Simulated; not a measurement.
# ClH2MoNO2: single points with varied inputs

How do the results and run time of ClH2MoNO2 respond when the settings are drawn wide?

The runs use an electronic-structure code, Gaussian basis; the settings change from run to run.

### 1 The geometry

An earlier PBE0-D4 in a triple-zeta def2 set relaxation fixed the geometry. Mo takes a core potential in def2 sets; no spin-orbit term is included.

SMILES `[NH2][Mo](=[O])(=[O])[Cl]`, 7 atoms, charge 0, spin multiplicity 1.

Atoms are counted from 1 here; the program's logs count them from 0.

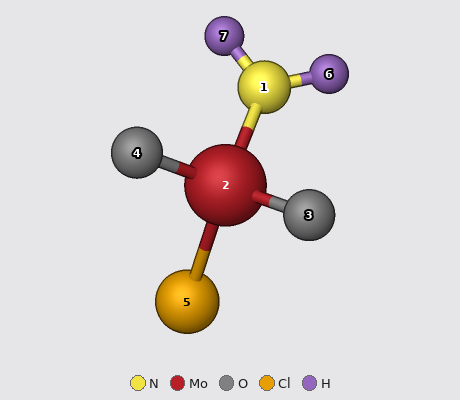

The geometry (nitrogen yellow, molybdenum red, oxygen grey, chlorine amber, hydrogen purple); atoms are numbered from 1 in the order of the file.

### 2 CAM-B3LYP/def2-TZVP

This run has unrestricted orbitals, density fitting with def2-universal-jkfit, D3(BJ) with three-body dispersion.

File in.yaml:

```yaml
crystal:
  periodic: [false, false, false]
  atoms:
    - {symbol: N, position_ang: [-0.673353, 0.700048, 0.674959]}
    - {symbol: Mo, position_ang: [0.430363, -0.478037, -0.351293]}
    - {symbol: O, position_ang: [1.968268, -0.471816, 0.309274]}
    - {symbol: O, position_ang: [-0.232547, -2.013631, -0.287773]}
    - {symbol: Cl, position_ang: [0.523198, 0.223083, -2.504012]}
    - {symbol: H, position_ang: [-0.308361, 1.454775, 1.238211]}
    - {symbol: H, position_ang: [-1.646368, 0.517580, 0.875034]}
basis:
  gaussian: {orbitals: def2-TZVP, fitting: {mean_field: def2-universal-jkfit}}
magnetization: {spin_polarized: true, initial_magnetization: 0}
hamiltonian: {xc: {name: CAM-B3LYP}, dispersion: d3bjatm}
output: {forces: true}
```

Command:

```sh
> dft run in.yaml --threads 4 --pin off --events-out ev --progress --plain --max-ram 10444MiB
```

Output, shortened:

```text
Functional definition: CAM-B3LYP
  name "CAM-B3LYP"
  cite "Yanai, Tew & Handy, Chem. Phys. Lett. 393, 51 (2004) doi:10.1016/j.cplett.2004.06.011"
  cite "Iikura, Tsuneda, Yanai & Hirao, J. Chem. Phys. 115, 3540 (2001) doi:10.1063/1.1383587"
  cite "Becke, Phys. Rev. A 38, 3098 (1988) doi:10.1103/PhysRevA.38.3098"
  cite "Lee, Yang & Parr, Phys. Rev. B 37, 785 (1988) doi:10.1103/PhysRevB.37.785"
  cite "Vosko, Wilk & Nusair, Can. J. Phys. 58, 1200 (1980) doi:10.1139/p80-159"
[...]
  # Exact exchange under (alpha + beta erf(omega r))/r, Becke's under what is left of 1/r.
[...]
650 factors; integrals over basis functions are off by at most 1.2e0 eV
650 factors; integrals over basis functions are off by at most 3.6e-6 eV
[...]
mean field -19999.92791507 eV, -734.9837944409 hartree, gradient 2.3e-5 eV, S^2 0.000000; 0 other end points of the search recorded, 0 dependent functions left out
[...]
reference -19999.92805200 eV, -734.9837994728 hartree; 28, 28 occupied and 154, 154 virtual orbitals, 650 factors
Total energy: -20000.10433027 eV, -734.9902775798 hartree
Atom 0 at    -0.673353     0.700048     0.674959 Å, force    -0.037717     0.031575     0.057686 eV/Å
Atom 1 at     0.430363    -0.478037    -0.351293 Å, force     0.052955    -0.112842     0.097416 eV/Å
Atom 2 at     1.968268    -0.471816     0.309274 Å, force    -0.004409     0.011223    -0.006759 eV/Å
Atom 3 at    -0.232547    -2.013631    -0.287773 Å, force    -0.006597     0.009566    -0.007434 eV/Å
Atom 4 at     0.523198     0.223083    -2.504012 Å, force     0.007464     0.041858    -0.135751 eV/Å
Atom 5 at    -0.308361     1.454775     1.238211 Å, force    -0.008313     0.007607    -0.003318 eV/Å
Atom 6 at    -1.646368     0.517580     0.875034 Å, force    -0.003383     0.011013    -0.001840 eV/Å
Dipole moment:    -0.482715     0.545947     0.369485 e Å
```

Run time: 5.5 s. Hardware: 4 threads of Arm Neoverse V1, shared host; peak memory 0.65 GiB.

Largest force 0.158 eV/Å, dipole 3.92 D, ⟨S²⟩ 0.000.

### 3 r2SCAN0/def2-TZVPD

This run has D3(BJ) dispersion, the search for lower states set to full.

in.yaml: that of step 2 with these lines changed.

```diff
@@ -11,5 +11,4 @@
 basis:
-  gaussian: {orbitals: def2-TZVP, fitting: {mean_field: def2-universal-jkfit}}
-magnetization: {spin_polarized: true, initial_magnetization: 0}
-hamiltonian: {xc: {name: CAM-B3LYP}, dispersion: d3bjatm}
-output: {forces: true}
+  gaussian: {orbitals: def2-TZVPD}
+hamiltonian: {xc: {name: r2SCAN0}, dispersion: d3bj}
+scf: {lower_state_search: full}
```

The command is unchanged.

Output, shortened:

```text
Warning: the engine holds no damping parameters fitted to this dispersion correction and functional, so the run takes those fitted to r2scan0 beside the three-body term, which d3bj leaves out (hamiltonian.dispersion, under Limitations)
Functional definition: r2SCAN0
  name "r2SCAN0"
  cite "Bursch, Neugebauer, Ehlert & Grimme, J. Chem. Phys. 156, 134105 (2022) doi:10.1063/5.0086040"
  cite "Furness, Kaplan, Ning, Perdew & Sun, J. Phys. Chem. Lett. 11, 8208 (2020) doi:10.1021/acs.jpclett.0c02405"
  cite "Furness, Kaplan, Ning, Perdew & Sun, J. Phys. Chem. Lett. 11, 9248 (2020) doi:10.1021/acs.jpclett.0c03077"
  parent r2scan
[...]
1335 factors; their error is unknown
[...]
mean field -19997.74038368 eV, -734.9034041449 hartree, gradient 3.9e-5 eV, S^2 0.000000; 3 other end points of the search recorded, 0 dependent functions left out
reference -19997.74040484 eV, -734.9034049225 hartree; 28, 28 occupied and 193, 193 virtual orbitals, 1335 factors
Total energy: -19997.80474493 eV, -734.9057693773 hartree
```

Run time: 17 s. Hardware: 4 threads of Arm Neoverse V1, shared host; peak memory 0.77 GiB.

### 4 BHLYP/def2-TZVP

in.yaml: that of step 3 with these lines changed.

```diff
@@ -11,4 +11,4 @@
 basis:
-  gaussian: {orbitals: def2-TZVPD}
-hamiltonian: {xc: {name: r2SCAN0}, dispersion: d3bj}
-scf: {lower_state_search: full}
+  gaussian: {orbitals: def2-TZVP}
+hamiltonian: {xc: {name: BHLYP}}
+output: {forces: true}
```

Same command.

Output, shortened:

```text
Functional definition: BHLYP
  name "BHLYP"
  cite "Becke, J. Chem. Phys. 98, 1372 (1993) doi:10.1063/1.464304"
  cite "Becke, Phys. Rev. A 38, 3098 (1988) doi:10.1103/PhysRevA.38.3098"
  cite "Lee, Yang & Parr, Phys. Rev. B 37, 785 (1988) doi:10.1103/PhysRevB.37.785"
[...]
1329 factors; their error is unknown
[...]
mean field -19995.75170607 eV, -734.8303215908 hartree, gradient 4.1e-5 eV, S^2 0.000000; 0 other end points of the search recorded, 0 dependent functions left out
[...]
reference -19995.75188876 eV, -734.8303283046 hartree; 28, 28 occupied and 154, 154 virtual orbitals, 1329 factors
Total energy: -19995.75188876 eV, -734.8303283046 hartree
Atom 0 at    -0.673353     0.700048     0.674959 Å, force    -0.131771     0.119968     0.176077 eV/Å
Atom 1 at     0.430363    -0.478037    -0.351293 Å, force     0.340750    -0.701365     0.556359 eV/Å
Atom 2 at     1.968268    -0.471816     0.309274 Å, force    -0.689952     0.025467    -0.318841 eV/Å
Atom 3 at    -0.232547    -2.013631    -0.287773 Å, force     0.279779     0.704703    -0.055853 eV/Å
Atom 4 at     0.523198     0.223083    -2.504012 Å, force     0.004097     0.035483    -0.106887 eV/Å
Atom 5 at    -0.308361     1.454775     1.238211 Å, force    -0.137375    -0.257356    -0.189534 eV/Å
Atom 6 at    -1.646368     0.517580     0.875034 Å, force     0.334471     0.073100    -0.061321 eV/Å
Dipole moment:    -0.493427     0.566161     0.356768 e Å
```

Wall time 3.3 s (4 threads of Arm Neoverse V1, shared host); peak memory 0.47 GiB.

Largest force 0.958 eV/Å, dipole 3.99 D.

### 5 CAM-B3LYP/def2-mTZVP

Options: finite nuclei, D3(BJ) with three-body dispersion.

in.yaml: that of step 4 with these lines changed.

```diff
@@ -11,4 +11,3 @@
 basis:
-  gaussian: {orbitals: def2-TZVP}
-hamiltonian: {xc: {name: BHLYP}}
-output: {forces: true}
+  gaussian: {orbitals: def2-mTZVP, nuclear_model: gaussian}
+hamiltonian: {xc: {name: CAM-B3LYP}, dispersion: d3bjatm}
```

Launched as before.

Output, shortened:

```text
Functional definition: CAM-B3LYP
  name "CAM-B3LYP"
  cite "Yanai, Tew & Handy, Chem. Phys. Lett. 393, 51 (2004) doi:10.1016/j.cplett.2004.06.011"
  cite "Iikura, Tsuneda, Yanai & Hirao, J. Chem. Phys. 115, 3540 (2001) doi:10.1063/1.1383587"
  cite "Becke, Phys. Rev. A 38, 3098 (1988) doi:10.1103/PhysRevA.38.3098"
  cite "Lee, Yang & Parr, Phys. Rev. B 37, 785 (1988) doi:10.1103/PhysRevB.37.785"
  cite "Vosko, Wilk & Nusair, Can. J. Phys. 58, 1200 (1980) doi:10.1139/p80-159"
[...]
  # Exact exchange under (alpha + beta erf(omega r))/r, Becke's under what is left of 1/r.
[...]
1117 factors; their error is unknown
368 factors; integrals over basis functions are off by at most 1.1e-5 eV
[...]
mean field -19998.66168272 eV, -734.9372612604 hartree, gradient 6.3e-5 eV, S^2 0.000000; 0 other end points of the search recorded, 0 dependent functions left out
reference -19998.66182863 eV, -734.9372666223 hartree; 28, 28 occupied and 100, 100 virtual orbitals, 1117 factors
Total energy: -19998.83810690 eV, -734.9437447292 hartree
```

It took 2 s on 4 threads of Arm Neoverse V1, shared host; peak memory 0.38 GiB.

### 6 RPA/cc-pVTZ-DK

Options: atoms shaken by 0.08 Å, high accuracy, the search for lower states set to light.

File in.yaml:

```yaml
crystal:
  periodic: [false, false, false]
  atoms:
    - {symbol: N, position_ang: [-0.757084, 0.551597, 0.751994]}
    - {symbol: Mo, position_ang: [0.339683, -0.638989, -0.310115]}
    - {symbol: O, position_ang: [2.031822, -0.516918, 0.227865]}
    - {symbol: O, position_ang: [-0.112400, -2.070093, -0.338600]}
    - {symbol: Cl, position_ang: [0.605566, 0.277991, -2.390844]}
    - {symbol: H, position_ang: [-0.352411, 1.461716, 1.152001]}
    - {symbol: H, position_ang: [-1.581601, 0.533040, 0.998027]}
basis:
  gaussian: {orbitals: cc-pVTZ-DK}
hamiltonian: {xc: {name: PBE}}
correlation: {method: rpa}
accuracy: high
scf: {lower_state_search: light}
```

The command is unchanged.

Output, shortened:

```text
Functional definition: PBE
  name "PBE"
  cite "Perdew, Burke & Ernzerhof, Phys. Rev. Lett. 77, 3865 (1996) doi:10.1103/PhysRevLett.77.3865"
  parent pbe
[...]
3924 factors; integrals over basis functions are off by at most 5.0e-9 eV
[...]
mean field -128329.94058352 eV, -4716.0383312863 hartree, gradient 4.9e-8 eV, S^2 0.000000; 1 other end points of the search recorded, 0 dependent functions left out
22 core orbitals not correlated: weight in the atoms' cores, before any rotation towards them, 1.000 or more for the frozen orbitals, at most 0.000 for the correlated occupied ones
reference -128234.22600437 eV, -4712.5208853802 hartree; 20, 20 occupied and 187, 187 virtual orbitals, 3924 factors
Total energy: -128292.14949095 eV, -4714.6495342503 hartree
Relativity: scalar
```

Wall time 36 s (4 threads of Arm Neoverse V1, shared host); peak memory 1.8 GiB.

### 7 wB97X/def2-mTZVPP

Set apart from the defaults: atoms shaken by 0.03 Å, relativity set to scalar.

File in.yaml:

```yaml
crystal:
  periodic: [false, false, false]
  atoms:
    - {symbol: N, position_ang: [-0.695178, 0.690855, 0.697687]}
    - {symbol: Mo, position_ang: [0.396760, -0.479803, -0.392202]}
    - {symbol: O, position_ang: [1.946338, -0.491691, 0.327522]}
    - {symbol: O, position_ang: [-0.211453, -2.012755, -0.336877]}
    - {symbol: Cl, position_ang: [0.497896, 0.161858, -2.529698]}
    - {symbol: H, position_ang: [-0.327390, 1.465075, 1.225387]}
    - {symbol: H, position_ang: [-1.649360, 0.537242, 0.851352]}
basis:
  gaussian: {orbitals: def2-mTZVPP}
hamiltonian: {xc: {name: wB97X}, pseudopotentials: {relativity: scalar}}
output: {forces: true}
```

Same command.

Output, shortened:

```text
Functional definition: wB97X
  name "wB97X"
  cite "Chai & Head-Gordon, J. Chem. Phys. 128, 084106 (2008) doi:10.1063/1.2834918"
  cite "Becke, J. Chem. Phys. 107, 8554 (1997) doi:10.1063/1.475007"
[...]
  # The coefficients of nought are those of the uniform gas.
[...]
      + exact_x_lr(omega)
[...]
      + integral(e_c_pw_opposite_spin*poly(b97_u_opposite, 1, cos1, cos2, cos3, cos4))
1174 factors; their error is unknown
349 factors; integrals over basis functions are off by at most 1.1e-5 eV
[...]
mean field -20037.15225225 eV, -736.3517636007 hartree, gradient 8.6e-5 eV, S^2 0.000000; 0 other end points of the search recorded, 0 dependent functions left out
[...]
reference -20037.15220034 eV, -736.3517616930 hartree; 28, 28 occupied and 114, 114 virtual orbitals, 1174 factors
Total energy: -20037.15220034 eV, -736.3517616930 hartree
Relativity: scalar
Atom 0 at    -0.695178     0.690855     0.697687 Å, force     1.386828     0.024053    -0.655105 eV/Å
Atom 1 at     0.396760    -0.479803    -0.392202 Å, force     1.889392     1.212355     1.845514 eV/Å
Atom 2 at     1.946338    -0.491691     0.327522 Å, force    -0.998646     0.117345    -0.661676 eV/Å
Atom 3 at    -0.211453    -2.012755    -0.336877 Å, force    -0.862456    -1.577435     0.057307 eV/Å
Atom 4 at     0.497896     0.161858    -2.529698 Å, force     0.062528     0.381898    -1.019076 eV/Å
Atom 5 at    -0.327390     1.465075     1.225387 Å, force     0.035324     0.037978     0.091525 eV/Å
Atom 6 at    -1.649360     0.537242     0.851352 Å, force    -1.512969    -0.196194     0.341509 eV/Å
Dipole moment:    -0.508249     0.496098     0.300738 e Å
```

Run time: 5.5 s. Hardware: 4 threads of Arm Neoverse V1, shared host; peak memory 0.48 GiB.

Largest force 2.906 eV/Å, dipole 3.70 D.

### 8 revPBE0/STO-3G

File in.yaml:

```yaml
crystal:
  periodic: [false, false, false]
  atoms:
    - {symbol: N, position_ang: [-0.673353, 0.700048, 0.674959]}
    - {symbol: Mo, position_ang: [0.430363, -0.478037, -0.351293]}
    - {symbol: O, position_ang: [1.968268, -0.471816, 0.309274]}
    - {symbol: O, position_ang: [-0.232547, -2.013631, -0.287773]}
    - {symbol: Cl, position_ang: [0.523198, 0.223083, -2.504012]}
    - {symbol: H, position_ang: [-0.308361, 1.454775, 1.238211]}
    - {symbol: H, position_ang: [-1.646368, 0.517580, 0.875034]}
basis:
  gaussian: {orbitals: STO-3G}
hamiltonian: {xc: {name: revPBE0}}
```

Launched as before.

Output, shortened:

```text
Functional definition: revPBE0
  name "revPBE0"
  cite "Zhang & Yang, Phys. Rev. Lett. 80, 890 (1998) doi:10.1103/PhysRevLett.80.890"
  cite "Adamo & Barone, J. Chem. Phys. 110, 6158 (1999) doi:10.1063/1.478522"
  cite "Perdew, Burke & Ernzerhof, Phys. Rev. Lett. 77, 3865 (1996) doi:10.1103/PhysRevLett.77.3865"
[...]
675 factors; integrals over basis functions are off by at most 3.3e-4 eV
[...]
mean field -125080.50613007 eV, -4596.6238176680 hartree, gradient 2.1e-5 eV, S^2 0.000000; 0 other end points of the search recorded, 0 dependent functions left out
reference -125080.50615072 eV, -4596.6238184269 hartree; 42, 42 occupied and 11, 11 virtual orbitals, 675 factors
Total energy: -125080.50615072 eV, -4596.6238184269 hartree
```

Wall time 0.75 s (4 threads of Arm Neoverse V1, shared host).

### 9 RPA/def2-TZVP

This run has a grid of angular degree 23.

in.yaml: that of step 8 with these lines changed.

```diff
@@ -11,3 +11,4 @@
 basis:
-  gaussian: {orbitals: STO-3G}
-hamiltonian: {xc: {name: revPBE0}}
+  gaussian: {orbitals: def2-TZVP, final_grid: {core_spheres: 8, valence_spheres: 7, degree: 23}}
+hamiltonian: {xc: {name: PBE}}
+correlation: {method: rpa}
```

Same command.

Output, shortened:

```text
Functional definition: PBE
  name "PBE"
  cite "Perdew, Burke & Ernzerhof, Phys. Rev. Lett. 77, 3865 (1996) doi:10.1103/PhysRevLett.77.3865"
  parent pbe
[...]
1285 factors; integrals over basis functions are off by at most 1.1e-3 eV
[...]
mean field -19993.68227638 eV, -734.7542714524 hartree, gradient 4.3e-6 eV, S^2 0.000000; 0 other end points of the search recorded, 0 dependent functions left out
8 core orbitals not correlated: weight in the atoms' cores, before any rotation towards them, 1.000 or more for the frozen orbitals, at most 0.000 for the correlated occupied ones
reference -19931.55075889 eV, -732.4709802990 hartree; 20, 20 occupied and 154, 154 virtual orbitals, 1285 factors
Total energy: -19986.09259016 eV, -734.4753556284 hartree
```

It took 3.3 s on 4 threads of Arm Neoverse V1, shared host; peak memory 0.4 GiB.

### 10 wB97X/def2-mTZVP

in.yaml: that of step 9 with these lines changed.

```diff
@@ -11,4 +11,4 @@
 basis:
-  gaussian: {orbitals: def2-TZVP, final_grid: {core_spheres: 8, valence_spheres: 7, degree: 23}}
-hamiltonian: {xc: {name: PBE}}
-correlation: {method: rpa}
+  gaussian: {orbitals: def2-mTZVP}
+hamiltonian: {xc: {name: wB97X}}
+output: {forces: true}
```

Launched as before.

Output, shortened:

```text
Functional definition: wB97X
  name "wB97X"
  cite "Chai & Head-Gordon, J. Chem. Phys. 128, 084106 (2008) doi:10.1063/1.2834918"
  cite "Becke, J. Chem. Phys. 107, 8554 (1997) doi:10.1063/1.475007"
[...]
  # The coefficients of nought are those of the uniform gas.
[...]
      + exact_x_lr(omega)
[...]
      + integral(e_c_pw_opposite_spin*poly(b97_u_opposite, 1, cos1, cos2, cos3, cos4))
1099 factors; their error is unknown
333 factors; integrals over basis functions are off by at most 1.1e-5 eV
[...]
mean field -19999.60543875 eV, -734.9719436544 hartree, gradient 5.3e-5 eV, S^2 0.000000; 0 other end points of the search recorded, 0 dependent functions left out
[...]
reference -19999.60538627 eV, -734.9719417260 hartree; 28, 28 occupied and 100, 100 virtual orbitals, 1099 factors
Total energy: -19999.60538627 eV, -734.9719417260 hartree
Atom 0 at    -0.673353     0.700048     0.674959 Å, force    -0.129932     0.147533     0.098198 eV/Å
Atom 1 at     0.430363    -0.478037    -0.351293 Å, force    -0.050636     0.017469     0.142791 eV/Å
Atom 2 at     1.968268    -0.471816     0.309274 Å, force     0.328031    -0.032257     0.150032 eV/Å
Atom 3 at    -0.232547    -2.013631    -0.287773 Å, force    -0.114609    -0.342482     0.029865 eV/Å
Atom 4 at     0.523198     0.223083    -2.504012 Å, force     0.029990     0.156340    -0.514422 eV/Å
Atom 5 at    -0.308361     1.454775     1.238211 Å, force     0.005267     0.052424     0.056653 eV/Å
Atom 6 at    -1.646368     0.517580     0.875034 Å, force    -0.068110     0.000973     0.036883 eV/Å
Dipole moment:    -0.475165     0.510679     0.432731 e Å
```

It took 4.3 s on 4 threads of Arm Neoverse V1, shared host; peak memory 0.4 GiB.

Largest force 0.538 eV/Å, dipole 3.94 D.

### 11 All runs side by side

| level | charge | multiplicity | geometry | functions | energy (eV) | time |
| --- | --- | --- | --- | --- | --- | --- |
| CAM-B3LYP/def2-TZVP | 0 | 1 | relaxed | 182 | -20000.104 | 5.5 s |
| r2SCAN0/def2-TZVPD | 0 | 1 | relaxed | 221 | -19997.805 | 17 s |
| BHLYP/def2-TZVP | 0 | 1 | relaxed | 182 | -19995.752 | 3.3 s |
| CAM-B3LYP/def2-mTZVP | 0 | 1 | relaxed | 128 | -19998.838 | 2 s |
| RPA/cc-pVTZ-DK | 0 | 1 | shaken | 229 | -128292.149 | 36 s |
| wB97X/def2-mTZVPP | 0 | 1 | shaken | 142 | -20037.152 | 5.5 s |
| revPBE0/STO-3G | 0 | 1 | relaxed | 53 | -125080.506 | 0.75 s |
| RPA/def2-TZVP | 0 | 1 | relaxed | 182 | -19986.093 | 3.3 s |
| wB97X/def2-mTZVP | 0 | 1 | relaxed | 128 | -19999.605 | 4.3 s |

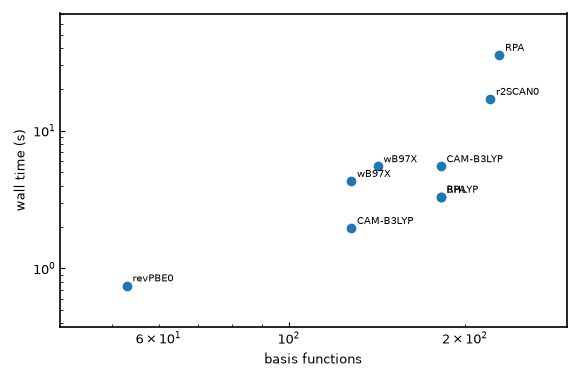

Wall time against the number of basis functions (shared host).

### 12 Results

| quantity | value |
| --- | --- |
| runs | 9 |
| quickest | revPBE0/STO-3G, 0.75 s |
| slowest | RPA/cc-pVTZ-DK, 36 s |
| spread of total energies, same state and geometry | 105094.4 eV |
| dipole, same state and geometry | 3.92 to 3.99 D |

**Reading.** RPA/cc-pVTZ-DK took 47 times as long as revPBE0/STO-3G. The jobs differ in tasks and options as well as level. The totals spread over 105094 eV; they can't be compared across methods or bases. At the PBE0-D4/def2-TZVP geometry and in the same state, runs without warnings or point charges leave forces up to 0.96 eV/Å (BHLYP/def2-TZVP), against 2.9 eV/Å where the atoms were moved. At that geometry and state the dipole changes by 2 % between the lowest and highest value.
